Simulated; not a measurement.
**Single-point calculation, with input and output: LaYb3Cd4Ni16 (part 1 of 2)**

System: LaYb3Cd4Ni16 (24 atoms in the cell).
Method: DFT PBEsol, scalar-relativistic, plane waves, PAW, spin-polarised.

The structure derives from a Materials Project entry. It belongs to a series of runs on one base structure; here: search for the state of the open shells. Figures and captions count atoms from 1; the log counts them from 0 in places.

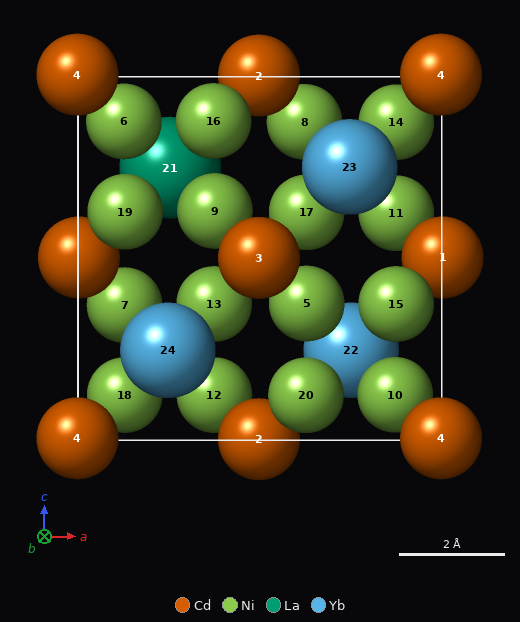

*The input geometry (spheres-only view of the cell of the calculation, along the b axis; atoms are numbered from 1 in the order of the input). An atom can appear more than once, as a periodic image.*

Input file
```yaml
crystal:
  lattice:
    - [-6.9340326097, 0.0, 0.0]
    - [0.0, 0.0, 6.9340326097]
    - [0.0, 6.9340326097, 0.0]
  atoms:
    - { symbol: Cd, position: [1.0024252233, 0.4992928319, 0.502975765] }
    - { symbol: Cd, position: [0.4975754373, 0.4962856229, 0.0031747689] }
    - { symbol: Cd, position: [0.4975427505, 6.88117e-05, 0.5019272338] }
    - { symbol: Cd, position: [0.9982605996, -0.0056121267, 0.0057131264] }
    - { symbol: Ni, position: [0.6286765582, 0.3708572932, 0.3764768357] }
    - { symbol: Ni, position: [0.1260503698, 0.3767304041, 0.8772160293] }
    - { symbol: Ni, position: [0.1279163184, 0.8740777195, 0.372044875] }
    - { symbol: Ni, position: [0.6226939791, 0.8762089821, 0.8758972072] }
    - { symbol: Ni, position: [0.376392886, 0.3760391257, 0.6309216677] }
    - { symbol: Ni, position: [0.8722790058, 0.3713627876, 0.1252696268] }
    - { symbol: Ni, position: [0.8752134272, 0.8748064254, 0.6246164318] }
    - { symbol: Ni, position: [0.3750018587, 0.8701465285, 0.1244625422] }
    - { symbol: Ni, position: [0.3742497962, 0.6273614489, 0.3750778962] }
    - { symbol: Ni, position: [0.8751781709, 0.6187978969, 0.8748455362] }
    - { symbol: Ni, position: [0.8748485394, 0.1279688434, 0.3750228306] }
    - { symbol: Ni, position: [0.3727068869, 0.1254064524, 0.8783331866] }
    - { symbol: Ni, position: [0.6285587147, 0.6290391558, 0.6271112526] }
    - { symbol: Ni, position: [0.1282714383, 0.6271154384, 0.1246727743] }
    - { symbol: Ni, position: [0.1297082914, 0.1280683952, 0.6288487057] }
    - { symbol: Ni, position: [0.6268846164, 0.1283947676, 0.1240335682] }
    - { symbol: La, position: [0.2538108325, 0.7484953875, 0.7500131847] }
    - { symbol: Yb, position: [0.7510930742, 0.7492294178, 0.2478299158], spin: 1.0 }
    - { symbol: Yb, position: [0.7470592405, 0.2474213722, 0.7519953088], spin: 1.0 }
    - { symbol: Yb, position: [0.2469909637, 0.2477061056, 0.2476263494], spin: 1.0 }
basis:
  ecutwfc: 420
kpoints:
  mp_grid: { grid: [1, 1, 1], shift: [0.0, 0.0, 0.0] }
hamiltonian:
  xc: pbesol
scf:
  occupations: { method: gaussian, width: 0.05 }
output:
  forces: true
  stress: true
  eigenvalues: true
  populations: true
  hubbard: { sites: [{ species: Yb, l: f }] }
magnetization:
  spin_polarized: true
```

Machine: 8 threads of Intel Xeon @ 2.50GHz (Skylake/Cascade Lake), 32 GiB of memory available, shared host.

Launched with:
```bash
dft run input.yaml --threads 8 --pin off --max-ram 14336MiB --backend cpu --events-out ev --progress --plain --runs-dir out
```

What the program printed
```
Warning: where an SCF of this run starts from atoms to list the orders of its open shells, Yb (sites 21, 22, 23, from 0) starts with 0.44 μB on its 4f shell and 0.44 μB on its 5d shell, in the place of the 1.00 μB that the deck gives it: its open shells can hold no more by Hund's first rule. To start from spheres of the given moment, type scf.initial_density.shell_occupations: []
La: projections on atomic orbitals take those of the free atom [Kr 4d10] 4f0 5s2 5p6 5d1 6s2, of charge +0.00 (hamiltonian.pseudopotentials.projection_atoms); the dataset's partial waves leave at most 1.9e-5 of an orbital's norm unspanned inside its sphere
Yb: projections on atomic orbitals take those of the free atom [Kr 4d10] 4f14 5s2 5p6 5d0 6s2, of charge +0.00 (hamiltonian.pseudopotentials.projection_atoms); the dataset's partial waves leave at most 1.5e-4 of an orbital's norm unspanned inside its sphere
Engine: dft, x86_64-unknown-linux-gnu
Pseudopotentials: kind: paw
Pseudopotential: Cd, paw, valence charge 20, recommended cutoff 420 eV (normal), Cd.paw
Pseudopotential: Ni, paw, valence charge 18, recommended cutoff 420 eV (normal), Ni.paw
Pseudopotential: La, paw, valence charge 11, recommended cutoff 420 eV (normal), La.paw
Pseudopotential: Yb, paw, valence charge 24, recommended cutoff 420 eV (normal), Yb.paw
Functional definition: PBEsol
  exchange = pbesol_x
  correlation = pbesol_c
Crystal: 24 atoms, lattice volume = 333.394 Å³
Basis set: ecut = 420 eV, 6619 PW (Γ), exchange–correlation on 96×96×96 points (8 copies of the dense FFT grid, shifted against one another)
Bands: 273, of which v1, the nominal top of the filled ones, is band 226 counted from 1 (225 counted from 0)
Symmetry: 1 space group operations
Space group: P1 (ITA 1), of the structure as read, at distance tolerance 6.9e-5 Å
Magnetic group: BNS 1.1 (UNI 1), of the structure as read, at distance tolerance 6.9e-5 Å
k-points: 1
Non-local potential: Cd, projectors of the file, l = 0: 3, l = 1: 2, l = 2: 2, l = 3: 1
Non-local potential: Ni, projectors of the file, l = 0: 3, l = 1: 2, l = 2: 3, l = 3: 1
Non-local potential: La, projectors of the file, l = 0: 3, l = 1: 2, l = 2: 2, l = 3: 3
Non-local potential: Yb, projectors of the file, l = 0: 3, l = 1: 2, l = 2: 2, l = 3: 3
PAW form: soft (Blöchl's): semilocal exchange-correlation on the pseudo side does not see the compensation charge
PAW frozen core: Cd, regenerated for the run's functional, and the local potential with it (the file was generated under x = pbe(κ = 0.804, μ = 0.2195149727645171), c = pbe(β = 0.06672455060314922))
PAW frozen core: Ni, regenerated for the run's functional, and the local potential with it (the file was generated under x = pbe(κ = 0.804, μ = 0.2195149727645171), c = pbe(β = 0.06672455060314922))
PAW frozen core: La, regenerated for the run's functional, and the local potential with it (the file was generated under x = pbe(κ = 0.804, μ = 0.2195149727645171), c = pbe(β = 0.06672455060314922))
PAW frozen core: Yb, regenerated for the run's functional, and the local potential with it (the file was generated under x = pbe(κ = 0.804, μ = 0.2195149727645171), c = pbe(β = 0.06672455060314922))
PAW one-centre angular grid: Cd, 590 points (default); XC on 64 Gauss nodes
PAW one-centre angular grid: Ni, 590 points (default); XC on 64 Gauss nodes
PAW one-centre angular grid: La, 590 points (default); XC on 64 Gauss nodes
PAW one-centre angular grid: Yb, 590 points (default); XC on 64 Gauss nodes
Initial density: superposition of atomic densities (chi_scale 0.1, normalization cell, long waves kept (reshape's long-wave potential 0.03 eV rms))
Starting moments: Σ|m| = 3 μB on 3 of 24 sites
Initial wavefunctions: pseudopotential atomic-orbital guess
Functional: x = pbesol(κ = 0.804, μ = 0.12345679012345678), c = pbesol(β = 0.046)
SCF iter   1: F=—  HF=-172809.237120 eV  |F-HF|=—  |Δ(HF+E_count)|=         —  Δρ=7.40e-2 (↑5.72e-2 ↓7.40e-2)  dr2=9.54e1  dr2_m=1.48e0  M=4.980 μB ∫|m|=5.011 μB  β_m=0.30  ethr=3.10e-3  ⟨swp⟩=4.0  Hψ=2018  notcnv=0  defer=14
Mixer restart at iter 1: flushing history
preconditioner: auto → Kerker (q_TF=auto, 2.869 Å⁻¹)  [metal: Δε(μ)=0.019 eV  Ē_g=7.758 eV  σ=0.050 eV  W_gap=0.20  n_scr=146 (ndim 8)  ℏωp=34.3 eV  f_vac=0.000  D(μ)=31.61/eV (n_scr^D=388)]
spin=Collinear: Kerker preconditioning applied to the charge; magnetization (m = ρ↑ − ρ↓) channel mixes plain (no charge-response kernel on spin).
SCF iter   2: F=—  HF=-172796.950639 eV  |F-HF|=—  |Δ(HF+E_count)|=    1.23e1  Δρ=4.10e-2 (↑4.10e-2 ↓2.64e-2)  dr2=2.83e1  dr2_m=5.77e-1  M=4.060 μB ∫|m|=4.073 μB  β_m=0.31  ethr=3.10e-3  ⟨swp⟩=3.0  Hψ=969  notcnv=0  defer=62
SCF iter   3: F=—  HF=-172803.339270 eV  |F-HF|=—  |Δ(HF+E_count)|=    6.39e0  Δρ=3.01e-2 (↑3.01e-2 ↓1.92e-2)  dr2=1.86e1  dr2_m=3.81e-1  M=3.951 μB ∫|m|=4.050 μB  β_m=0.41  ethr=3.10e-3  ⟨swp⟩=2.0  Hψ=656  notcnv=0  defer=62
SCF iter   4: F=—  HF=-172810.536463 eV  |F-HF|=—  |Δ(HF+E_count)|=    7.20e0  Δρ=3.54e-2 (↑3.54e-2 ↓2.04e-2)  dr2=1.07e1  dr2_m=9.48e-1  M=3.176 μB ∫|m|=4.183 μB  β_m=0.20  ethr=3.10e-3  ⟨swp⟩=2.5  Hψ=867  notcnv=0  defer=68
SCF iter   5: F=—  HF=-172811.702019 eV  |F-HF|=—  |Δ(HF+E_count)|=    1.17e0  Δρ=2.00e-2 (↑2.00e-2 ↓1.21e-2)  dr2=4.10e0  dr2_m=4.93e-1  M=3.032 μB ∫|m|=4.214 μB  β_m=0.51  ethr=2.38e-3  ⟨swp⟩=2.5  Hψ=1113  notcnv=0  defer=65
SCF iter   6: F=—  HF=-172811.424997 eV  |F-HF|=—  |Δ(HF+E_count)|=   2.77e-1  Δρ=8.96e-3 (↑8.96e-3 ↓6.97e-3)  dr2=5.11e-1  dr2_m=2.36e-2  M=3.001 μB ∫|m|=4.581 μB  β_m=0.49  ethr=9.10e-4  ⟨swp⟩=3.0  Hψ=1054  notcnv=0  defer=65
SCF iter   7: F=—  HF=-172811.541672 eV  |F-HF|=—  |Δ(HF+E_count)|=   1.17e-1  Δρ=4.29e-3 (↑4.05e-3 ↓4.29e-3)  dr2=1.81e-1  dr2_m=1.32e-2  M=3.001 μB ∫|m|=4.567 μB  β_m=0.57  ethr=1.13e-4  ⟨swp⟩=3.0  Hψ=960  notcnv=0  defer=71
SCF iter   8: F=—  HF=-172811.551224 eV  |F-HF|=—  |Δ(HF+E_count)|=   9.55e-3  Δρ=5.52e-3 (↑5.36e-3 ↓5.52e-3)  dr2=2.22e-1  dr2_m=4.31e-3  M=3.000 μB ∫|m|=4.576 μB  β_m=0.62  ethr=4.02e-5  ⟨swp⟩=3.0  Hψ=1015  notcnv=0  defer=71
SCF iter   9: F=—  HF=-172811.634433 eV  |F-HF|=—  |Δ(HF+E_count)|=   8.32e-2  Δρ=2.71e-3 (↑1.53e-3 ↓2.71e-3)  dr2=3.01e-2  dr2_m=7.84e-3  M=3.000 μB ∫|m|=4.510 μB  β_m=0.81  ethr=4.02e-5  ⟨swp⟩=3.0  Hψ=1062  notcnv=0  defer=76
SCF iter  10: F=—  HF=-172811.645848 eV  |F-HF|=—  |Δ(HF+E_count)|=   1.14e-2  Δρ=1.62e-3 (↑7.39e-4 ↓1.62e-3)  dr2=1.94e-2  dr2_m=1.42e-3  M=3.000 μB ∫|m|=4.487 μB  β_m=0.91  ethr=6.67e-6  ⟨swp⟩=2.0  Hψ=1016  notcnv=0  defer=76
SCF iter  11: F=—  HF=-172811.656318 eV  |F-HF|=—  |Δ(HF+E_count)|=   1.05e-2  Δρ=1.74e-3 (↑1.74e-3 ↓1.22e-3)  dr2=2.19e-2  dr2_m=7.66e-4  M=3.000 μB ∫|m|=4.452 μB  β_m=0.65  ethr=4.30e-6  ⟨swp⟩=3.0  Hψ=906  notcnv=0  defer=76
SCF iter  12: F=—  HF=-172811.648079 eV  |F-HF|=—  |Δ(HF+E_count)|=   8.24e-3  Δρ=7.17e-4 (↑5.28e-4 ↓7.17e-4)  dr2=1.14e-3  dr2_m=1.07e-3  M=3.000 μB ∫|m|=4.428 μB  β_m=0.82  ethr=4.30e-6  ⟨swp⟩=3.0  Hψ=954  notcnv=0  defer=76
SCF iter  13: F=—  HF=-172811.647938 eV  |F-HF|=—  |Δ(HF+E_count)|=   1.41e-4  Δρ=6.58e-4 (↑6.58e-4 ↓5.77e-4)  dr2=2.14e-3  dr2_m=3.80e-4  M=3.000 μB ∫|m|=4.387 μB  β_m=0.91  ethr=2.53e-7  ⟨swp⟩=2.5  Hψ=996  notcnv=0  defer=76
SCF iter  14: F=—  HF=-172811.648852 eV  |F-HF|=—  |Δ(HF+E_count)|=   9.14e-4  Δρ=8.42e-4 (↑7.81e-4 ↓8.42e-4)  dr2=5.56e-3  dr2_m=3.54e-5  M=3.000 μB ∫|m|=4.372 μB  β_m=0.69  ethr=2.53e-7  ⟨swp⟩=2.5  Hψ=1005  notcnv=0  defer=76
SCF iter  15: F=—  HF=-172811.647932 eV  |F-HF|=—  |Δ(HF+E_count)|=   9.20e-4  Δρ=2.85e-4 (↑2.85e-4 ↓2.54e-4)  dr2=4.23e-4  dr2_m=3.09e-5  M=3.000 μB ∫|m|=4.373 μB  β_m=0.64  ethr=2.53e-7  ⟨swp⟩=2.5  Hψ=1005  notcnv=0  defer=76
SCF iter  16: F=—  HF=-172811.647944 eV  |F-HF|=—  |Δ(HF+E_count)|=   1.26e-5  Δρ=9.72e-5 (↑9.72e-5 ↓8.91e-5)  dr2=7.47e-5  dr2_m=1.53e-5  M=3.000 μB ∫|m|=4.374 μB  β_m=0.79  ethr=9.38e-8  ⟨swp⟩=2.0  Hψ=994  notcnv=0  defer=76
SCF iter  17: F=—  HF=-172811.647899 eV  |F-HF|=—  |Δ(HF+E_count)|=   4.56e-5  Δρ=9.75e-5 (↑8.96e-5 ↓9.75e-5)  dr2=5.55e-5  dr2_m=7.72e-6  M=3.000 μB ∫|m|=4.374 μB  β_m=0.89  ethr=1.66e-8  ⟨swp⟩=3.0  Hψ=1042  notcnv=0  defer=76
SCF iter  18: F=—  HF=-172811.647932 eV  |F-HF|=—  |Δ(HF+E_count)|=   3.36e-5  Δρ=8.23e-5 (↑8.21e-5 ↓8.23e-5)  dr2=6.12e-5  dr2_m=9.25e-7  M=3.000 μB ∫|m|=4.373 μB  β_m=0.91  ethr=1.23e-8  ⟨swp⟩=2.0  Hψ=915  notcnv=0  defer=76
SCF iter  19: F=—  HF=-172811.647933 eV  |F-HF|=—  |Δ(HF+E_count)|=   8.96e-7  Δρ=7.50e-5 (↑7.50e-5 ↓7.18e-5)  dr2=5.28e-5  dr2_m=5.63e-7  M=3.000 μB ∫|m|=4.373 μB  β_m=0.77  ethr=1.23e-8  ⟨swp⟩=2.0  Hψ=923  notcnv=0  defer=76
SCF iter  20: F=—  HF=-172811.647938 eV  |F-HF|=—  |Δ(HF+E_count)|=   4.34e-6  Δρ=3.56e-5 (↑3.56e-5 ↓3.13e-5)  dr2=1.19e-5  dr2_m=2.99e-7  M=3.000 μB ∫|m|=4.373 μB  β_m=0.67  ethr=1.17e-8  ⟨swp⟩=2.0  Hψ=835  notcnv=0  defer=76
SCF iter  21: F=—  HF=-172811.647939 eV  |F-HF|=—  |Δ(HF+E_count)|=   1.90e-6  Δρ=1.72e-5 (↑1.72e-5 ↓1.35e-5)  dr2=1.81e-6  dr2_m=1.93e-7  M=3.000 μB ∫|m|=4.372 μB  β_m=0.67  ethr=2.64e-9  ⟨swp⟩=2.0  Hψ=914  notcnv=0  defer=76
SCF iter  22: F=—  HF=-172811.647939 eV  |F-HF|=—  |Δ(HF+E_count)|=   1.45e-7  Δρ=1.24e-5 (↑1.24e-5 ↓9.15e-6)  dr2=7.00e-7  dr2_m=1.49e-7  M=3.000 μB ∫|m|=4.373 μB  β_m=0.84  ethr=4.02e-10  ⟨swp⟩=2.5  Hψ=962  notcnv=0  defer=76
SCF iter  23: F=—  HF=-172811.647939 eV  |F-HF|=—  |Δ(HF+E_count)|=   1.05e-7  Δρ=8.54e-6 (↑8.54e-6 ↓7.02e-6)  dr2=4.35e-7  dr2_m=6.53e-8  M=3.000 μB ∫|m|=4.373 μB  β_m=0.85  ethr=1.55e-10  ⟨swp⟩=2.5  Hψ=932  notcnv=0  defer=76
SCF iter  24: F=—  HF=-172811.647940 eV  |F-HF|=—  |Δ(HF+E_count)|=   2.74e-7  Δρ=1.67e-5 (↑1.26e-5 ↓1.67e-5)  dr2=1.73e-6  dr2_m=7.80e-8  M=3.000 μB ∫|m|=4.373 μB  β_m=0.65  ethr=9.64e-11  ⟨swp⟩=3.0  Hψ=1043  notcnv=0  defer=76  recentre
SCF iter  25: F=—  HF=-172811.647940 eV  |F-HF|=—  |Δ(HF+E_count)|=   1.73e-7  Δρ=1.04e-5 (↑9.87e-6 ↓1.04e-5)  dr2=7.97e-7  dr2_m=2.91e-8  M=3.000 μB ∫|m|=4.373 μB  β_m=0.52  ethr=9.64e-11  ⟨swp⟩=3.0  Hψ=1037  notcnv=0  defer=76
SCF iter  26: F=—  HF=-172811.647939 eV  |F-HF|=—  |Δ(HF+E_count)|=   1.83e-7  Δρ=5.23e-6 (↑5.23e-6 ↓4.02e-6)  dr2=2.06e-7  dr2_m=2.02e-8  M=3.000 μB ∫|m|=4.373 μB  β_m=0.58  ethr=9.64e-11  ⟨swp⟩=2.0  Hψ=983  notcnv=0  defer=76
SCF iter  27: F=—  HF=-172811.647939 eV  |F-HF|=—  |Δ(HF+E_count)|=   6.30e-8  Δρ=5.73e-6 (↑5.73e-6 ↓5.56e-6)  dr2=2.77e-7  dr2_m=1.04e-8  M=3.000 μB ∫|m|=4.373 μB  β_m=0.45  ethr=4.56e-11  ⟨swp⟩=2.0  Hψ=997  notcnv=0  defer=76
SCF iter  28: F=—  HF=-172811.647939 eV  |F-HF|=—  |Δ(HF+E_count)|=   3.66e-8  Δρ=2.30e-6 (↑2.26e-6 ↓2.30e-6)  dr2=3.83e-8  dr2_m=6.73e-9  M=3.000 μB ∫|m|=4.373 μB  β_m=0.52  ethr=4.56e-11  ⟨swp⟩=2.0  Hψ=869  notcnv=0  defer=76
SCF iter  29: F=—  HF=-172811.647939 eV  |F-HF|=—  |Δ(HF+E_count)|=  2.91e-11  Δρ=2.07e-6 (↑1.74e-6 ↓2.07e-6)  dr2=3.21e-8  dr2_m=2.72e-9  M=3.000 μB ∫|m|=4.373 μB  β_m=0.57  ethr=8.50e-12  ⟨swp⟩=2.0  Hψ=970  notcnv=0  defer=76
SCF iter  30: F=—  HF=-172811.647939 eV  |F-HF|=—  |Δ(HF+E_count)|=  9.31e-10  Δρ=1.19e-6 (↑1.19e-6 ↓8.68e-7)  dr2=5.11e-9  dr2_m=1.75e-9  M=3.000 μB ∫|m|=4.373 μB  β_m=0.62  ethr=7.11e-12  ⟨swp⟩=2.0  Hψ=911  notcnv=0  defer=76
SCF iter  31: F=—  HF=-172811.647939 eV  |F-HF|=—  |Δ(HF+E_count)|=  6.40e-10  Δρ=1.09e-6 (↑7.39e-7 ↓1.09e-6)  dr2=7.66e-9  dr2_m=1.02e-9  M=3.000 μB ∫|m|=4.373 μB  β_m=0.62  ethr=1.13e-12  ⟨swp⟩=3.0  Hψ=1160  notcnv=0  defer=76
SCF iter  32: F=—  HF=-172811.647939 eV  |F-HF|=—  |Δ(HF+E_count)|=   1.46e-9  Δρ=6.09e-7 (↑5.28e-7 ↓6.09e-7)  dr2=1.77e-9  dr2_m=5.03e-10  M=3.000 μB ∫|m|=4.373 μB  β_m=0.81  ethr=1.13e-12  ⟨swp⟩=2.0  Hψ=837  notcnv=0  defer=76
SCF iter  33: F=—  HF=-172811.647939 eV  |F-HF|=—  |Δ(HF+E_count)|=   1.69e-9  Δρ=7.76e-7 (↑7.76e-7 ↓6.76e-7)  dr2=4.69e-9  dr2_m=1.10e-10  M=3.000 μB ∫|m|=4.373 μB  β_m=0.64  ethr=1.00e-12  ⟨swp⟩=2.5  Hψ=917  notcnv=0  defer=76  recentre
SCF iter  34: F=-172811.647939 eV  HF=-172811.647939 eV  |F-HF|=4.69e-8  |Δ(HF+E_count)|=    0.00e0  Δρ=1.72e-6 (↑1.72e-6 ↓1.61e-6)  dr2=3.85e-8  dr2_m=1.26e-10  M=3.000 μB ∫|m|=4.373 μB  ethr=1.00e-12  ⟨swp⟩=9.0  Hψ=2827  notcnv=0
SCF 1 converged in 34 iterations: F = -172811.647939 eV  dr2 = 3.85e-8
  greatest PAW one-centre occupation: 1.001 electrons in one spin orbital (limit 2), on the Ni atom at site 12 (counted from 0), in its partial waves of l = 1
```

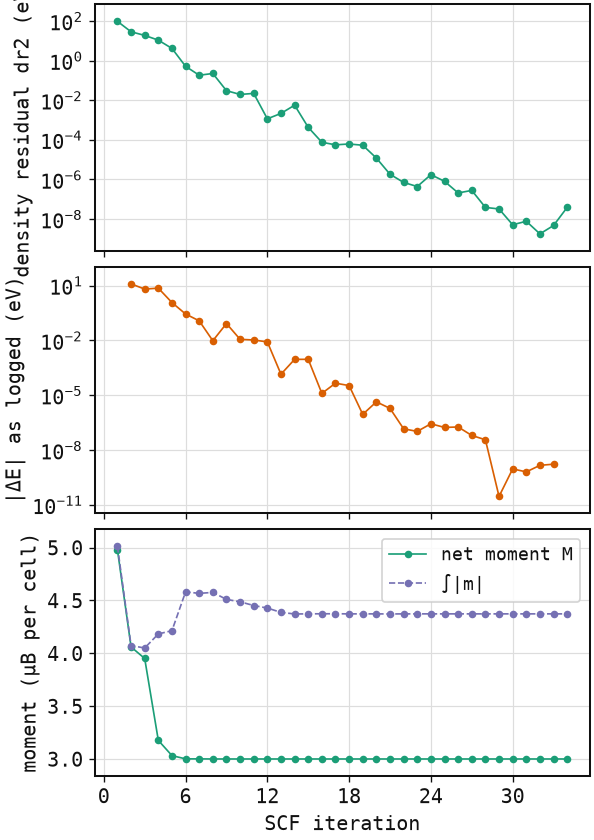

*Convergence of the self-consistent field: density residual dr2, size of the energy change and magnetic moment against the SCF iteration.*

The residual falls unevenly and jumps up by a factor of two or more 4 times on the way down. The net moment goes from 5.0 to 3.0 μB per cell.

Cost: the PBEsol single point behind this (24 atoms in its input) took 21 s on 8 threads of Intel Xeon Platinum 8259CL (Skylake/Cascade Lake). The machine was shared, so the time is rough. The program was a development build.
